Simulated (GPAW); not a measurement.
## Cost against accuracy in the optics of SrCoS3 (model structure)

How far do the settings move the optical read-outs of SrCoS3 (model structure)? The cell was made here by substitution or stacking, whether or not such a phase is known. It was built so: All O replaced by S in the Pm-3m structure of SrCoO3. The cell given below was relaxed beforehand with the unnamed code.

Calculated with GPAW 26.7.0; DFT, LDA, plane-wave PAW (GPAW data sets), scalar-relativistic, RPA, optical limit.

### Step 1. Set-up

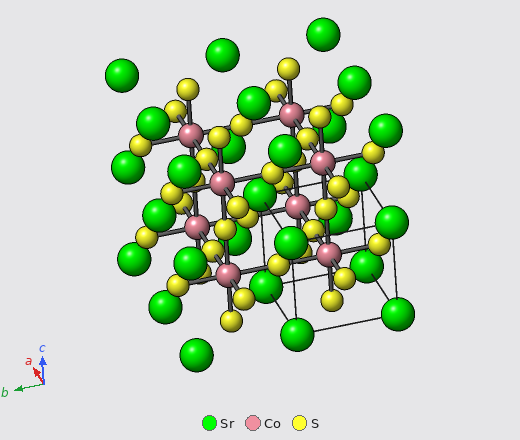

The cell as given, from a free direction (strontium green, cobalt pink, sulfur yellow). 2×2×2 cells are drawn. Some periodic images of atoms are drawn too.

### Step 2. Ground state

The self-consistent density comes first; it also tells whether there is a gap, which decides the occupations and the need for a Drude term.

This step: DFT, LDA, plane-wave PAW (GPAW data sets), scalar-relativistic, ground state (GPAW 26.7.0).

gs.py

```python
from ase import Atoms
from ase.dft.bandgap import bandgap
from gpaw import GPAW, PW, FermiDirac

atoms = Atoms(['Sr', 'Co', 'S', 'S', 'S'],
              cell=[[4.47588501, 0.00000000, 0.00000000],
                    [0.00000000, 4.47588501, 0.00000000],
                    [0.00000000, 0.00000000, 4.47588501]],
              scaled_positions=[[1.00000000, 0.00000000, 0.00000000],
                                [0.50000000, 0.50000000, 0.50000000],
                                [0.50000000, 1.00000000, 0.50000000],
                                [0.00000000, 0.50000000, 0.50000000],
                                [0.50000000, 0.50000000, 1.00000000]],
              pbc=[True, True, True])
atoms.set_initial_magnetic_moments([0.0, 2.0, 0.0, 0.0, 0.0])
atoms.calc = GPAW(mode=PW(450), xc='LDA', kpts={'size': (5, 5, 5), 'gamma': True},
                  occupations=FermiDirac(0.05), maxiter=150, txt='gs.txt')
print('energy (eV)', atoms.get_potential_energy())
print('Fermi level (eV)', atoms.calc.get_fermi_level())
print('valence electrons', atoms.calc.get_number_of_electrons())
print('gap (eV)', bandgap(atoms.calc, output=None)[0])
print('direct gap (eV)', bandgap(atoms.calc, direct=True, output=None)[0])
print('moments', atoms.get_magnetic_moments().round(3).tolist())
atoms.calc.write('gs.gpw')
```

Started as:

```sh
OMP_NUM_THREADS=1 python gs.py
```

Numbers of over 12 decimals in the logs are rounded to 6 here.

Log:

```text
__  _  _
 | _ |_)|_||  |
 |__||  | ||/\| - 26.7.0

Versions:
  Python: 3.12.14
  ASE:    3.29.0
  Numpy:  2.5.5
  Scipy:  1.18.1
  Libxc:  7.0.0

Input parameters:
  mode=PW(ecut=450.000000),
  kpts=MonkhorstPack(size=(5, 5, 5), gamma=True),
  maxiter=150,
  occupations=Occupations(name='fermi-dirac', width=0.05, fixmagmom=False),
  xc=XC(name='LDA')

Diagonalizing LCAO Hamiltonian
Converting LCAO to pw mode
[...]
|         13 |         5.729 |     1.000 |         5.985 |     1.000 |
[...]
|         24 |        11.299 |     0.000 |        11.450 |     0.000 |
|         25 |        13.399 |     0.000 |        11.450 |     0.000 |

No gap
No difference between direct/indirect transitions

--- standard output ---
energy (eV) -29.223897
Fermi level (eV) 7.159288
valence electrons 37.0
gap (eV) 0.0
direct gap (eV) 0.0
moments [0.01, 0.881, 0.137, 0.137, 0.137]
[key lines of the parts left out:]
Converged in 13 steps
Free energy:     -29.253866
dipole moment: (-31.872927, -31.872927, -31.872927)  # |e|*Ang
```

Wall time 21 s (1 thread of Arm Neoverse V2, shared host); peak memory 0.17 GiB.

Numbers from this step:

- energy: -29.22 eV
- Fermi energy: 7.159 eV
- electrons: 37
- site moments: 0.01, 0.881, 0.137, 0.137, 0.137 μB

There are states at the Fermi level within the smearing, so the occupations stay smeared and the carriers get a Drude term.

### Step 3. Bands for the response

The response needs many more empty bands than the density does.

This step: DFT, LDA, plane-wave PAW (GPAW data sets), scalar-relativistic, bands at fixed density (GPAW 26.7.0).

nscf.py

```python
from ase.dft.bandgap import bandgap
from gpaw import GPAW, FermiDirac

calc = GPAW('gs.gpw').fixed_density(kpts={'size': (8, 8, 8), 'gamma': True}, nbands=44, convergence={'bands': 38},
                                    occupations=FermiDirac(0.05), txt='nscf.txt')
print('gap (eV)', bandgap(calc, output=None)[0])
print('direct gap (eV)', bandgap(calc, direct=True, output=None)[0])
calc.write('full.gpw', mode='all')
```

Started as:

```sh
OMP_NUM_THREADS=1 python nscf.py
```

Log:

```text
Diagonalizing LCAO Hamiltonian
Converting LCAO to pw mode
convergence criteria:
- Maximum integral of absolute [eigenst]ate change: 4e-08 eV^2 / valence electron
maximum number of iterations: 150

SCF iterations
|iter     |      energy | eigst |  dens |  magmom |
|iter:   1||             | +2.94 |       |  +1.6357|
|iter:   2||             | +1.79 |       |  +1.6357|
|iter:   3||             | +1.02 |       |  +1.6357|
[...]
|iter:  19||             | -6.96 |       |  +1.6357|
|iter:  20||             | -7.30 |       |  +1.6357|
|iter:  21||             | -7.59c|       |  +1.6357|
SCF steps: 21
  __  _  _
 | _ |_)|_||  |
 |__||  | ||/\| - 26.7.0

Versions:
  Python: 3.12.14
  ASE:    3.29.0
  Numpy:  2.5.5
  Scipy:  1.18.1
  Libxc:  7.0.0

Input parameters:
  mode=PW(ecut=450.000000),
  convergence={'bands': 38},
  gpts=array([24, 24, 24]),
  kpts=MonkhorstPack(size=(8, 8, 8), gamma=True),
  maxiter=150,
  nbands=44,
  occupations=Occupations(name='fermi-dirac', width=0.05, fixmagmom=False),
  parallel={},
  xc=XC(name='LDA')

--- standard output ---
gap (eV) 0.0
direct gap (eV) 0.0
```

It took 2.7 min on 1 thread; peak memory 0.29 GiB.

### Step 4. Dielectric function, RPA

Local fields let the induced charge screen the field inside the cell, which as a rule lowers ε, most along directions where the density is uneven.

This step: DFT, LDA, plane-wave PAW (GPAW data sets), scalar-relativistic, RPA, optical limit (GPAW 26.7.0).

df.py

```python
from gpaw.response.df import DielectricFunction

df = DielectricFunction('full.gpw', frequencies={'type': 'nonlinear', 'domega0': 0.03, 'omega2': 8},
                        ecut=80,
                        eta=0.15,
                        nbands=38,
                        rate=0.03,
                        txt='df.txt')
for direction in ['x']:
    df.get_dielectric_function(xc='RPA', direction=direction, filename=f'df_{direction}.csv')
```

Started as:

```sh
OMP_NUM_THREADS=1 python df.py
```

Log:

```text
Using integrator: PointIntegrator
NonLinearFrequencyDescriptor(from 0.000 to 50.622 eV, 467 points)
Nonperiodic BCs:  [False False False]
Using integrator: PointIntegrator
NonLinearFrequencyDescriptor(from 0.000 to 50.622 eV, 467 points)
Nonperiodic BCs:  [False False False]
Using integrator: PointIntegrator

Calculating chi0 body with:
    Ground state adapter containing:
    Number of spins: 2
    Number of kpoints: 512
    Number of irreducible kpoints: 35
    Number of completely occupied states: 13
    Number of partially occupied states: 21

[...]
Integral kind: spectral function wings

Calculating drude chi0 with:
    Number of frequency points:467
    Plasma frequency decay rate: 0.03 eV

    Ground state adapter containing:
    Number of spins: 2
    Number of kpoints: 512
    Number of irreducible kpoints: 35
    Number of completely occupied states: 13
    Number of partially occupied states: 21

Symmetries of q_c:
    Direct symmetries (Uq -> q): 48
    Indirect symmetries (TUq -> q): 0
In total 48 allowed symmetries.

35 groups of equivalent kpoints. 93.1640625% reduction.

Integral kind: intraband
Plasma frequency:
[[5.22+0.j 0.  +0.j 0.  +0.j]
 [0.  +0.j 5.22+0.j 0.  +0.j]
 [0.  +0.j 0.  +0.j 5.22+0.j]]
```

The job ended after 28 s (1 thread; peak memory 0.73 GiB).

The Im ε, E ∥ x has structure finer than the step of the table below, so its rows give means over 1 eV, whole bins alone (the curve runs from 0.305 to 14.3 eV). Peaks (eV: height): 5.4: 6.26, 9.1: 4.55.

Sum at mesh points, not converged in k. The Im ε, E ∥ x by photon energy; means over each step:

| photon energy (eV) | Im ε, E ∥ x |
| --- | --- |
| 1 | 29.2 |
| 2 | 6.63 |
| 3 | 3.35 |
| 4 | 2.84 |
| 5 | 5.14 |
| 6 | 4.75 |
| 7 | 3.39 |
| 8 | 3.10 |
| 9 | 3.99 |
| 10 | 3.78 |
| 11 | 2.92 |
| 12 | 2.23 |
| 13 | 1.57 |

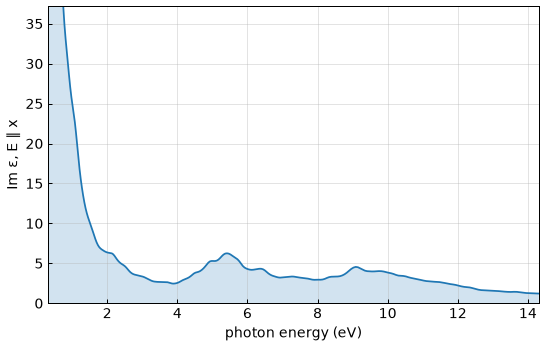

Im ε, E ∥ x against photon energy.

### Step 5. Broadening, 0.3 eV

Only the lines' width or shape changes, not the transitions.

Changes to df.py since step 4:

```diff
@@ -4,3 +4,3 @@
                         ecut=80,
-                        eta=0.15,
+                        eta=0.3,
                         nbands=38,
```

Started as:

```sh
OMP_NUM_THREADS=1 python df.py
```

Log:

```text
Using integrator: PointIntegrator
NonLinearFrequencyDescriptor(from 0.000 to 50.622 eV, 467 points)
Nonperiodic BCs:  [False False False]
Using integrator: PointIntegrator
NonLinearFrequencyDescriptor(from 0.000 to 50.622 eV, 467 points)
Nonperiodic BCs:  [False False False]
Using integrator: PointIntegrator

Calculating chi0 body with:
    Ground state adapter containing:
    Number of spins: 2
    Number of kpoints: 512
    Number of irreducible kpoints: 35
    Number of completely occupied states: 13
    Number of partially occupied states: 21

[...]
Integral kind: spectral function wings

Calculating drude chi0 with:
    Number of frequency points:467
    Plasma frequency decay rate: 0.03 eV

    Ground state adapter containing:
    Number of spins: 2
    Number of kpoints: 512
    Number of irreducible kpoints: 35
    Number of completely occupied states: 13
    Number of partially occupied states: 21

Symmetries of q_c:
    Direct symmetries (Uq -> q): 48
    Indirect symmetries (TUq -> q): 0
In total 48 allowed symmetries.

35 groups of equivalent kpoints. 93.1640625% reduction.

Integral kind: intraband
Plasma frequency:
[[5.22+0.j 0.  +0.j 0.  +0.j]
 [0.  +0.j 5.22+0.j 0.  +0.j]
 [0.  +0.j 0.  +0.j 5.22+0.j]]
```

It took 28 s on 1 thread; peak memory 0.73 GiB.

The Im ε has structure finer than the step of the table below, so its rows give means over 1 eV, whole bins alone (the curve runs from 0.305 to 14.3 eV). Peaks (eV: height): base run 5.4: 6.26, 9.1: 4.55; broadening, 0.3 eV 5.4: 5.50, 9.2: 4.08.

The runs together. The Im ε by photon energy; means over each step:

| photon energy (eV) | base run | broadening, 0.3 eV |
| --- | --- | --- |
| 1 | 29.2 | 28.3 |
| 2 | 6.63 | 7.26 |
| 3 | 3.35 | 3.70 |
| 4 | 2.84 | 3.11 |
| 5 | 5.14 | 4.83 |
| 6 | 4.75 | 4.57 |
| 7 | 3.39 | 3.44 |
| 8 | 3.10 | 3.17 |
| 9 | 3.99 | 3.83 |
| 10 | 3.78 | 3.65 |
| 11 | 2.92 | 2.89 |
| 12 | 2.23 | 2.22 |
| 13 | 1.57 | 1.62 |

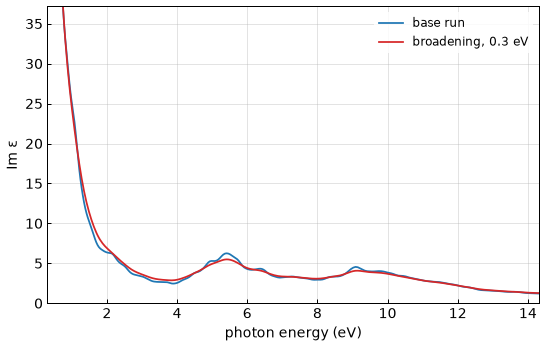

Im ε against photon energy.

### Step 6. Local-field cutoff, 15 eV

Local fields come from the short-wavelength part of the response; the cutoff sets how many plane waves describe it.

Changes to df.py since step 5:

```diff
@@ -3,4 +3,4 @@
 df = DielectricFunction('full.gpw', frequencies={'type': 'nonlinear', 'domega0': 0.03, 'omega2': 8},
-                        ecut=80,
-                        eta=0.3,
+                        ecut=15,
+                        eta=0.15,
                         nbands=38,
```

Started as:

```sh
OMP_NUM_THREADS=1 python df.py
```

Log:

```text
Using integrator: PointIntegrator
NonLinearFrequencyDescriptor(from 0.000 to 50.622 eV, 467 points)
Nonperiodic BCs:  [False False False]
Using integrator: PointIntegrator
NonLinearFrequencyDescriptor(from 0.000 to 50.622 eV, 467 points)
Nonperiodic BCs:  [False False False]
Using integrator: PointIntegrator

Calculating chi0 body with:
    Ground state adapter containing:
    Number of spins: 2
    Number of kpoints: 512
    Number of irreducible kpoints: 35
    Number of completely occupied states: 13
    Number of partially occupied states: 21

[...]
Integral kind: spectral function wings

Calculating drude chi0 with:
    Number of frequency points:467
    Plasma frequency decay rate: 0.03 eV

    Ground state adapter containing:
    Number of spins: 2
    Number of kpoints: 512
    Number of irreducible kpoints: 35
    Number of completely occupied states: 13
    Number of partially occupied states: 21

Symmetries of q_c:
    Direct symmetries (Uq -> q): 48
    Indirect symmetries (TUq -> q): 0
In total 48 allowed symmetries.

35 groups of equivalent kpoints. 93.1640625% reduction.

Integral kind: intraband
Plasma frequency:
[[5.22+0.j 0.  +0.j 0.  +0.j]
 [0.  +0.j 5.22+0.j 0.  +0.j]
 [0.  +0.j 0.  +0.j 5.22+0.j]]
```

Elapsed: 22 s, on 1 thread; peak memory 0.29 GiB.

The local-field cutoff is low, so local fields may not be converged.

The Im ε has structure finer than the step of the table below, so its rows give means over 1 eV, whole bins alone (the curve runs from 0.305 to 14.3 eV). Peaks (eV: height): base run 5.4: 6.26, 9.1: 4.55; local-field cutoff, 15 eV 5.4: 7.42, 9.0: 5.61.

The runs together. The Im ε by photon energy; means over each step:

| photon energy (eV) | base run | local-field cutoff, 15 eV |
| --- | --- | --- |
| 1 | 29.2 | 29.0 |
| 2 | 6.63 | 6.43 |
| 3 | 3.35 | 3.36 |
| 4 | 2.84 | 3.15 |
| 5 | 5.14 | 6.07 |
| 6 | 4.75 | 5.37 |
| 7 | 3.39 | 3.83 |
| 8 | 3.10 | 3.71 |
| 9 | 3.99 | 4.94 |
| 10 | 3.78 | 4.48 |
| 11 | 2.92 | 3.37 |
| 12 | 2.23 | 2.49 |
| 13 | 1.57 | 1.51 |

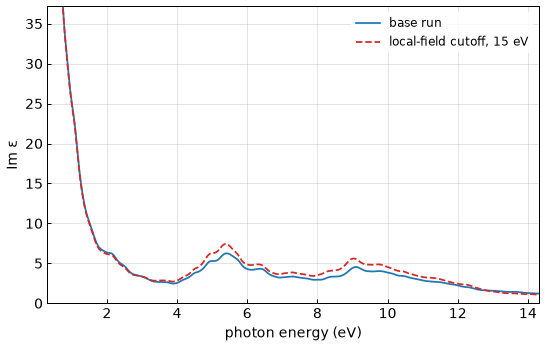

Im ε against photon energy.

### Step 7. Coarser mesh, 4×4×4

The spectrum is a sum over the zone, so the mesh is the first thing to converge.

This step: DFT, LDA, plane-wave PAW (GPAW data sets), scalar-relativistic, bands at fixed density (GPAW 26.7.0).

Changes to nscf.py since step 3:

```diff
@@ -3,3 +3,3 @@
 
-calc = GPAW('gs.gpw').fixed_density(kpts={'size': (8, 8, 8), 'gamma': True}, nbands=44, convergence={'bands': 38},
+calc = GPAW('gs.gpw').fixed_density(kpts={'size': (4, 4, 4), 'gamma': True}, nbands=44, convergence={'bands': 38},
                                     occupations=FermiDirac(0.05), txt='nscf.txt')
```

Started as:

```sh
OMP_NUM_THREADS=1 python nscf.py
```

Log:

```text
Diagonalizing LCAO Hamiltonian
Converting LCAO to pw mode
convergence criteria:
- Maximum integral of absolute [eigenst]ate change: 4e-08 eV^2 / valence electron
maximum number of iterations: 150

SCF iterations
|iter     |      energy | eigst |  dens |  magmom |
|iter:   1||             | +2.94 |       |  +1.6357|
|iter:   2||             | +1.80 |       |  +1.6357|
|iter:   3||             | +0.96 |       |  +1.6357|
[...]
|iter:  19||             | -6.80 |       |  +1.6357|
|iter:  20||             | -7.17 |       |  +1.6357|
|iter:  21||             | -7.49c|       |  +1.6357|
SCF steps: 21
  __  _  _
 | _ |_)|_||  |
 |__||  | ||/\| - 26.7.0

Versions:
  Python: 3.12.14
  ASE:    3.29.0
  Numpy:  2.5.5
  Scipy:  1.18.1
  Libxc:  7.0.0

Input parameters:
  mode=PW(ecut=450.000000),
  convergence={'bands': 38},
  gpts=array([24, 24, 24]),
  kpts=MonkhorstPack(size=(4, 4, 4), gamma=True),
  maxiter=150,
  nbands=44,
  occupations=Occupations(name='fermi-dirac', width=0.05, fixmagmom=False),
  parallel={},
  xc=XC(name='LDA')

--- standard output ---
gap (eV) 0.0
direct gap (eV) 0.0
```

Run time: 48 s. Hardware: 1 thread; peak memory 0.2 GiB.

### Step 8. Dielectric function on the coarser mesh, 4×4×4

A change of the response mesh tests the sum over the zone.

This step: DFT, LDA, plane-wave PAW (GPAW data sets), scalar-relativistic, RPA, optical limit (GPAW 26.7.0).

Changes to df.py since step 6:

```diff
@@ -3,3 +3,3 @@
 df = DielectricFunction('full.gpw', frequencies={'type': 'nonlinear', 'domega0': 0.03, 'omega2': 8},
-                        ecut=15,
+                        ecut=80,
                         eta=0.15,
```

Started as:

```sh
OMP_NUM_THREADS=1 python df.py
```

Log:

```text
Using integrator: PointIntegrator
NonLinearFrequencyDescriptor(from 0.000 to 50.622 eV, 467 points)
Nonperiodic BCs:  [False False False]
Using integrator: PointIntegrator
NonLinearFrequencyDescriptor(from 0.000 to 50.622 eV, 467 points)
Nonperiodic BCs:  [False False False]
Using integrator: PointIntegrator

Calculating chi0 body with:
    Ground state adapter containing:
    Number of spins: 2
    Number of kpoints: 64
    Number of irreducible kpoints: 10
    Number of completely occupied states: 13
    Number of partially occupied states: 21

[...]
Integral kind: spectral function wings

Calculating drude chi0 with:
    Number of frequency points:467
    Plasma frequency decay rate: 0.03 eV

    Ground state adapter containing:
    Number of spins: 2
    Number of kpoints: 64
    Number of irreducible kpoints: 10
    Number of completely occupied states: 13
    Number of partially occupied states: 21

Symmetries of q_c:
    Direct symmetries (Uq -> q): 48
    Indirect symmetries (TUq -> q): 0
In total 48 allowed symmetries.

10 groups of equivalent kpoints. 84.375% reduction.

Integral kind: intraband
Plasma frequency:
[[0.87-0.j 0.  +0.j 0.  +0.j]
 [0.  +0.j 0.87-0.j 0.  +0.j]
 [0.  +0.j 0.  +0.j 0.87-0.j]]
```

Run time: 12 s. Hardware: 1 thread; peak memory 0.72 GiB.

The sum runs over mesh points 0.35 Å⁻¹ apart with no interpolation, so peaks are partly noise of the mesh, and the Drude plasma energy, a sum over the Fermi surface, isn't converged.

The Im ε has structure finer than the step of the table below, so its rows give means over 0.5 eV, whole bins alone (the curve runs from 0.305 to 14.3 eV). Peaks (eV: height): base run 5.42: 6.26, 9.09: 4.55; dielectric function on the coarser mesh, 4×4×4 2.17: 6.42, 5.17: 6.45, 5.61: 6.10, 6.49: 5.49, 8.52: 4.25, 10.74: 4.07.

The runs together. Table of Im ε by photon energy; means over each step:

| photon energy (eV) | base run | dielectric function on the coarser mesh, 4×4×4 |
| --- | --- | --- |
| 1.0 | 25.4 | 21.6 |
| 1.5 | 10.4 | 8.54 |
| 2.0 | 6.42 | 5.58 |
| 2.5 | 4.59 | 5.73 |
| 3.0 | 3.30 | 2.94 |
| 3.5 | 2.68 | 2.22 |
| 4.0 | 2.66 | 1.91 |
| 4.5 | 3.71 | 3.29 |
| 5.0 | 5.20 | 5.33 |
| 5.5 | 5.95 | 5.75 |
| 6.0 | 4.47 | 4.14 |
| 6.5 | 3.98 | 4.78 |
| 7.0 | 3.28 | 3.03 |
| 7.5 | 3.22 | 2.85 |
| 8.0 | 2.99 | 3.34 |
| 8.5 | 3.35 | 4.03 |
| 9.0 | 4.22 | 4.04 |
| 9.5 | 4.05 | 3.79 |
| 10.0 | 3.84 | 3.49 |
| 10.5 | 3.34 | 3.96 |
| 11.0 | 2.88 | 3.53 |
| 11.5 | 2.61 | 2.36 |
| 12.0 | 2.23 | 2.23 |
| 12.5 | 1.81 | 1.80 |
| 13.0 | 1.57 | 1.50 |
| 13.5 | 1.43 | 1.42 |
| 14.0 | 1.29 | 1.21 |

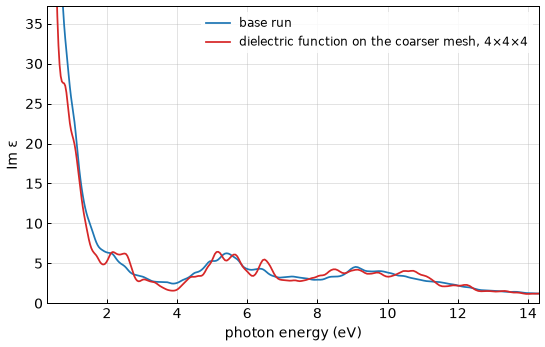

Im ε, plotted against photon energy.

### Step 9. What came out

The carriers' damping of 0.03 eV is typed, not computed; it shapes the response at the lowest energies. The magnetic state comes from one start and need not be the lowest. The curves end at 14 eV, about where the summed bands run out. In this version of GPAW the matrix elements of the optical limit are incomplete, which can lower ε − 1 by up to a tenth where first-row anions or d states rule, and shift it by more in d metals. GPAW's carrier term has the form −ωp²/(ω + i·rate)², which damps like twice the rate and fails at low energy, so the curves leave the lowest energies out. In the base run the sum runs over mesh points 0.18 Å⁻¹ apart with no interpolation, so peaks are partly noise of the mesh, and the Drude plasma energy, a sum over the Fermi surface, isn't converged.

[Machine, clock and banner lines and Python warnings are left out of the logs.]

[Logs are printed without paths, hosts, clocks, repeated set-up lines and the standing remarks that a program may print on its own settings, such as how far it seeks lower states.]

[Hosts, paths, dates, database ids (printed as entryN), source tags and the programs' standing remarks are cut or masked in the printed files.]
